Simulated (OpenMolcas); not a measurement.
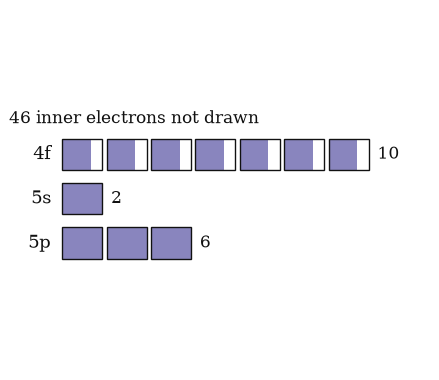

The outer shells of the leading configuration of the lowest level: a box for each of the 2l + 1 orbitals, shaded by the share of the shell that is filled, with the electron count at the right.

## Run report: Dy²⁺, multiconfigurational calculation (part 1 of 2)

- system: Dy²⁺, among 6 point charges of −2 e at 2.56 Å, trigonal prism (D3h), axial distortion 0.95, whose field is part of the energies.
- method: state-averaged CASSCF, active space 10 electrons in the shell 4f, basis ANO-RCC-VTZP, DKH2 scalar Hamiltonian, spin-orbit coupling by RASSI with atomic mean-field integrals (OpenMolcas)

**The input**
```
&GATEWAY
Coord
1

Dy 0.0 0.0 0.0
Basis=ANO-RCC-VTZP
Group=NoSym
NoMove
AngMom=0.0 0.0 0.0
AMFI
XField
6 Angstrom 0
1.861412 0.000000 1.757483 -2.000000
-0.930706 1.612030 1.757483 -2.000000
-0.930706 -1.612030 1.757483 -2.000000
1.861412 0.000000 -1.757483 -2.000000
-0.930706 1.612030 -1.757483 -2.000000
-0.930706 -1.612030 -1.757483 -2.000000
&SEWARD
&RASSCF
FileOrb=start.orb
Symmetry=1
Spin=5
nActEl=10 0 0
Inactive=27
Ras2=7
CIRoot=35 35 1
SDav=35
CIMx=300
Iter=120 100
PrWF=0.3
OrbListing=Nothing
MaxOrb=0
SupSym
1
21 28 29 30 31 32 33 34 62 63 64 65 66 67 68 69 70 71 72 73 74 75
>>> COPY $Project.JobIph JOB001
&RASSCF
FileOrb=start.orb
Symmetry=1
Spin=3
nActEl=10 0 0
Inactive=27
Ras2=7
CIRoot=162 162 1
SDav=210
CIMx=300
Iter=120 100
PrWF=0.3
OrbListing=Nothing
MaxOrb=0
CIOnly
SupSym
1
21 28 29 30 31 32 33 34 62 63 64 65 66 67 68 69 70 71 72 73 74 75
>>> COPY $Project.JobIph JOB002
&RASSCF
FileOrb=start.orb
Symmetry=1
Spin=1
nActEl=10 0 0
Inactive=27
Ras2=7
CIRoot=162 162 1
SDav=196
CIMx=300
Iter=120 100
PrWF=0.3
OrbListing=Nothing
MaxOrb=0
CIOnly
SupSym
1
21 28 29 30 31 32 33 34 62 63 64 65 66 67 68 69 70 71 72 73 74 75
>>> COPY $Project.JobIph JOB003
&RASSI
NrOfJobIphs=3 32 106 31
1 2 3 4 5 6 7 8 9 10 11 12 13 14 15 16 17 18 19 20 21 22 23 24 25 26 27
28 29 30 31 32
1 2 3 4 5 6 7 8 9 10 11 12 13 14 15 16 17 18 19 20 21 22 23 24 25 26 27
28 29 30 31 32 33 34 35 36 37 38 39 40 41 42 43 44 45 46 47 48 49 50 51
52 53 54 55 56 57 58 59 60 61 62 63 64 65 66 67 68 69 70 71 72 73 74 75
76 77 78 79 80 81 82 83 84 85 86 87 88 89 90 91 92 93 94 95 96 97 98 99
100 101 102 103 104 105 106
1 2 3 4 5 6 7 8 9 10 11 12 13 14 15 16 17 18 19 20 21 22 23 24 25 26 27
28 29 30 31
IphNames
JOB001
JOB002
JOB003
EJob
SpinOrbit
DIPRint=1.0
SOCoupling=1000.0
Subsets=2
Property=9
'ANGMOM' 1 'ANGMOM' 2 'ANGMOM' 3 'MLTPL  1' 1 'MLTPL  1' 2 'MLTPL  1' 3
'AMFI' 1 'AMFI' 2 'AMFI' 3
SOProperty=3
'ANGMOM' 1 'ANGMOM' 2 'ANGMOM' 3
```

The file start.orb holds starting orbitals from an earlier step. A driver script formed the levels outside the program, from RASSI's spin-orbit matrix and the active-space energies, averaged over the components of each term or state.

Hardware: 1 thread of Arm Neoverse V1, 24 GiB of memory available, shared host.

Command:
```bash
OMP_NUM_THREADS=1 MOLCAS_MEM=2252 MOLCAS_PROJECT=a pymolcas a.inp > a.log  # once for each step of the input, in one work folder
```

**Log (extracts)**
```
--- SEWARD ---
Basis set label: DY.ANO-RCC...8S7P5D3F2G1H.

      Electronic valence basis set:
      ------------------
      Associated Effective Charge  66.000000 au
      Associated Actual Charge     66.000000 au
      Nuclear Model: Point charge

      Shell  nPrim  nBasis  Cartesian Spherical Contaminant
         s      25       8        X
         p      22       7        X
         d      15       5                 X
         f      11       3                 X
         g       4       2                 X
         h       2       1                 X
                  Relativistic Douglas-Kroll-Hess integrals:
                    - DKH order of Hamiltonian: 2
                    - DKH order of Properties : 0
                  Atomic mean-field integrals
--- RASSCF ---
Wave function specifications:
      -----------------------------

      Number of closed shell electrons          54
      Number of electrons in active shells      10
      Max number of holes in RAS1 space          0
      Max nr of electrons in RAS3 space          0
      Number of inactive orbitals               27
      Number of active orbitals                  7
      Number of secondary orbitals              70
      Spin quantum number                      2.0
      State symmetry                             1
Orbital specifications:
      -----------------------

      Symmetry species                           1
                                                 a
      Frozen orbitals                            0
      Inactive orbitals                         27
      Active orbitals                            7
      RAS1 orbitals                              0
      RAS2 orbitals                              7
      RAS3 orbitals                              0
      Secondary orbitals                        70
      Deleted orbitals                           0
      Number of basis functions                104
      Number of CSFs                            35
      Number of root(s) required                35
      Iter CI   SX   CI       RASSCF       Energy    max ROT     max BLB   max BLB  Level Ln srch  Step   QN
          iter iter root      energy       change     param      element    value   shift minimum  type update
 Nr of preliminary CI iterations:   1
      Total energies have been shifted. Add               -12000.00 au
        1   1   13    0  -150.64375465    0.00E+00   4.71E-02   28  62 1 -1.22E-01*  0.00   0.00    SX    NO
        2   1   12    0  -150.63354760    1.02E-02*  4.97E-02   32  66 1  1.62E-01*  0.00   0.00    SX    NO
        3   1   13    0  -150.60806614    2.55E-02*  7.28E-02   28  62 1 -2.17E-01*  0.00   0.00    SX    NO
        4   1   12    0  -150.54581365    6.23E-02* -8.91E-02   28  62 1  3.30E-01*  0.00   0.00    SX    NO
        5   1   13    0  -150.49629021    4.95E-02* -5.41E-02   28  62 1 -3.70E-01*  0.00   0.45    SX   YES
        6   1   12    0  -150.66121847   -1.65E-01* -8.84E-03   28  62 1  4.35E-02*  0.00   0.90    QN   YES
        7   1   11    0  -150.66360556   -2.39E-03* -1.36E-03   25  41 1  6.31E-03*  0.00   0.93    QN   YES
        8   1    9    0  -150.66365661   -5.10E-05* -1.93E-04   17  45 1  6.71E-04*  0.00   1.06    QN   YES
        9   1    7    0  -150.66365775   -1.14E-06* -2.03E-05   28  62 1  9.96E-05   0.00   1.03    QN   YES
       10   1    5    0  -150.66365777   -1.48E-08* -4.57E-06   25  51 1  1.18E-05   0.00   1.03    QN   YES
       11   1    4    0  -150.66365777   -2.84E-10  -1.62E-06   25  51 1  3.46E-06   0.00   1.13    QN   YES
      Convergence after 11 iterations
       12   1    4    0  -150.66365777    2.36E-11  -1.62E-06   16  41 1  5.40E-07   0.00   1.13    QN   YES
      Natural orbitals and occupation numbers for root  1
      sym 1:   1.506187   1.500013   1.493777   1.000085   1.499963   1.500013   1.499963
      Natural orbitals and occupation numbers for root  2
      sym 1:   1.501309   1.500000   1.498691   1.000000   1.500000   1.500000   1.500000
      Natural orbitals and occupation numbers for root  3
      sym 1:   1.488231   1.511769   1.000109   1.999891   1.000000   1.488258   1.511742
::    RASSCF root number  1 Total energy: -12150.74049751
::    RASSCF root number  2 Total energy: -12150.74049705
::    RASSCF root number  3 Total energy: -12150.73996881
::    RASSCF root number  4 Total energy: -12150.73996881
::    RASSCF root number  5 Total energy: -12150.73889088
::    RASSCF root number  6 Total energy: -12150.73889088
::    RASSCF root number  7 Total energy: -12150.73790169
::    RASSCF root number  8 Total energy: -12150.73772889
::    RASSCF root number  9 Total energy: -12150.73700860
::    RASSCF root number 10 Total energy: -12150.73700860
::    RASSCF root number 11 Total energy: -12150.73654418
::    RASSCF root number 12 Total energy: -12150.73654418
::    RASSCF root number 13 Total energy: -12150.73639605
::    RASSCF root number 14 Total energy: -12150.66667495
::    RASSCF root number 15 Total energy: -12150.66667495
::    RASSCF root number 16 Total energy: -12150.66627260
::    RASSCF root number 17 Total energy: -12150.66584282
::    RASSCF root number 18 Total energy: -12150.66584282
::    RASSCF root number 19 Total energy: -12150.66420672
::    RASSCF root number 20 Total energy: -12150.66067249
::    RASSCF root number 21 Total energy: -12150.66054793
::    RASSCF root number 22 Total energy: -12150.62266736
::    RASSCF root number 23 Total energy: -12150.62162346
::    RASSCF root number 24 Total energy: -12150.62162346
::    RASSCF root number 25 Total energy: -12150.62102704
::    RASSCF root number 26 Total energy: -12150.62102704
::    RASSCF root number 27 Total energy: -12150.61949337
::    RASSCF root number 28 Total energy: -12150.61949337
::    RASSCF root number 29 Total energy: -12150.61862068
::    RASSCF root number 30 Total energy: -12150.61852945
--- RASSCF ---
Wave function specifications:
      -----------------------------

      Number of closed shell electrons          54
      Number of electrons in active shells      10
      Max number of holes in RAS1 space          0
      Max nr of electrons in RAS3 space          0
      Number of inactive orbitals               27
      Number of active orbitals                  7
      Number of secondary orbitals              70
      Spin quantum number                      1.0
      State symmetry                             1
Orbital specifications:
      -----------------------

      Symmetry species                           1
                                                 a
      Frozen orbitals                            0
      Inactive orbitals                         27
      Active orbitals                            7
      RAS1 orbitals                              0
      RAS2 orbitals                              7
      RAS3 orbitals                              0
      Secondary orbitals                        70
      Deleted orbitals                           0
      Number of basis functions                104
      Number of CSFs                           210
      Number of root(s) required               162
      Iter CI   SX   CI       RASSCF       Energy    max ROT     max BLB   max BLB  Level Ln srch  Step   QN
          iter iter root      energy       change     param      element    value   shift minimum  type update
 Nr of preliminary CI iterations:   1
        1   1    0    0-12150.56319750    0.00E+00   0.00E+00   29  63 1 -9.64E-03*  0.00   0.00    SX    NO
      Natural orbitals and occupation numbers for root  1
      sym 1:   1.488033   1.402198   1.397074   1.433523   1.397074   1.402198   1.479901
      Natural orbitals and occupation numbers for root  2
      sym 1:   1.486168   1.398479   1.392809   1.435040   1.404760   1.406719   1.476025
      Natural orbitals and occupation numbers for root  3
      sym 1:   1.486255   1.407300   1.404770   1.434901   1.392811   1.398037   1.475926
::    RASSCF root number  1 Total energy: -12150.65078970
::    RASSCF root number  2 Total energy: -12150.65074725
::    RASSCF root number  3 Total energy: -12150.65074725
::    RASSCF root number  4 Total energy: -12150.65062728
::    RASSCF root number  5 Total energy: -12150.65062728
::    RASSCF root number  6 Total energy: -12150.65046824
::    RASSCF root number  7 Total energy: -12150.65041911
::    RASSCF root number  8 Total energy: -12150.65021184
::    RASSCF root number  9 Total energy: -12150.65021184
::    RASSCF root number 10 Total energy: -12150.64992850
::    RASSCF root number 11 Total energy: -12150.64992850
::    RASSCF root number 12 Total energy: -12150.64955132
::    RASSCF root number 13 Total energy: -12150.64955109
::    RASSCF root number 14 Total energy: -12150.64900222
::    RASSCF root number 15 Total energy: -12150.64900222
::    RASSCF root number 16 Total energy: -12150.62848220
::    RASSCF root number 17 Total energy: -12150.62848220
::    RASSCF root number 18 Total energy: -12150.62775291
::    RASSCF root number 19 Total energy: -12150.62775291
::    RASSCF root number 20 Total energy: -12150.62643278
::    RASSCF root number 21 Total energy: -12150.62641181
::    RASSCF root number 22 Total energy: -12150.62488219
::    RASSCF root number 23 Total energy: -12150.62488219
::    RASSCF root number 24 Total energy: -12150.62352583
::    RASSCF root number 25 Total energy: -12150.62352583
::    RASSCF root number 26 Total energy: -12150.62294380
::    RASSCF root number 27 Total energy: -12150.61805349
::    RASSCF root number 28 Total energy: -12150.61782482
::    RASSCF root number 29 Total energy: -12150.61782482
::    RASSCF root number 30 Total energy: -12150.61753748
--- RASSCF ---
Wave function specifications:
      -----------------------------

      Number of closed shell electrons          54
      Number of electrons in active shells      10
      Max number of holes in RAS1 space          0
      Max nr of electrons in RAS3 space          0
      Number of inactive orbitals               27
      Number of active orbitals                  7
      Number of secondary orbitals              70
      Spin quantum number                      0.0
      State symmetry                             1
Orbital specifications:
      -----------------------

      Symmetry species                           1
                                                 a
      Frozen orbitals                            0
      Inactive orbitals                         27
      Active orbitals                            7
      RAS1 orbitals                              0
      RAS2 orbitals                              7
      RAS3 orbitals                              0
      Secondary orbitals                        70
      Deleted orbitals                           0
      Number of basis functions                104
      Number of CSFs                           196
      Number of root(s) required               162
      Iter CI   SX   CI       RASSCF       Energy    max ROT     max BLB   max BLB  Level Ln srch  Step   QN
          iter iter root      energy       change     param      element    value   shift minimum  type update
 Nr of preliminary CI iterations:   1
        1   1    0    0-12150.48847573    0.00E+00   0.00E+00   29  63 1 -1.67E-02*  0.00   0.00    SX    NO
      Natural orbitals and occupation numbers for root  1
      sym 1:   1.618615   1.286764   1.577603   1.043934   1.577603   1.286764   1.608718
      Natural orbitals and occupation numbers for root  2
      sym 1:   1.623363   1.320911   1.784988   1.097587   1.262342   1.358177   1.552631
      Natural orbitals and occupation numbers for root  3
      sym 1:   1.539758   1.323705   1.264783   1.097214   1.783858   1.355757   1.634925
::    RASSCF root number  1 Total energy: -12150.59945009
::    RASSCF root number  2 Total energy: -12150.59929696
::    RASSCF root number  3 Total energy: -12150.59929696
::    RASSCF root number  4 Total energy: -12150.59884328
::    RASSCF root number  5 Total energy: -12150.59884328
::    RASSCF root number  6 Total energy: -12150.59815032
::    RASSCF root number  7 Total energy: -12150.59805463
::    RASSCF root number  8 Total energy: -12150.59709973
::    RASSCF root number  9 Total energy: -12150.59709973
::    RASSCF root number 10 Total energy: -12150.59585822
::    RASSCF root number 11 Total energy: -12150.59585822
::    RASSCF root number 12 Total energy: -12150.59438559
::    RASSCF root number 13 Total energy: -12150.59438535
::    RASSCF root number 14 Total energy: -12150.59269248
::    RASSCF root number 15 Total energy: -12150.59269248
::    RASSCF root number 16 Total energy: -12150.59084528
::    RASSCF root number 17 Total energy: -12150.59084528
::    RASSCF root number 18 Total energy: -12150.58099563
::    RASSCF root number 19 Total energy: -12150.58099563
::    RASSCF root number 20 Total energy: -12150.57984297
::    RASSCF root number 21 Total energy: -12150.57921799
::    RASSCF root number 22 Total energy: -12150.57921799
::    RASSCF root number 23 Total energy: -12150.57142587
::    RASSCF root number 24 Total energy: -12150.57142587
::    RASSCF root number 25 Total energy: -12150.56973998
::    RASSCF root number 26 Total energy: -12150.56970155
::    RASSCF root number 27 Total energy: -12150.56705541
::    RASSCF root number 28 Total energy: -12150.56705541
::    RASSCF root number 29 Total energy: -12150.56486762
::    RASSCF root number 30 Total energy: -12150.56486762
```

(Continued in part 2.) Outcome of the run: converged.

The OpenMolcas run behind this needed 90 s of wall time on one thread of Arm Neoverse V1. The machine was shared with other jobs.
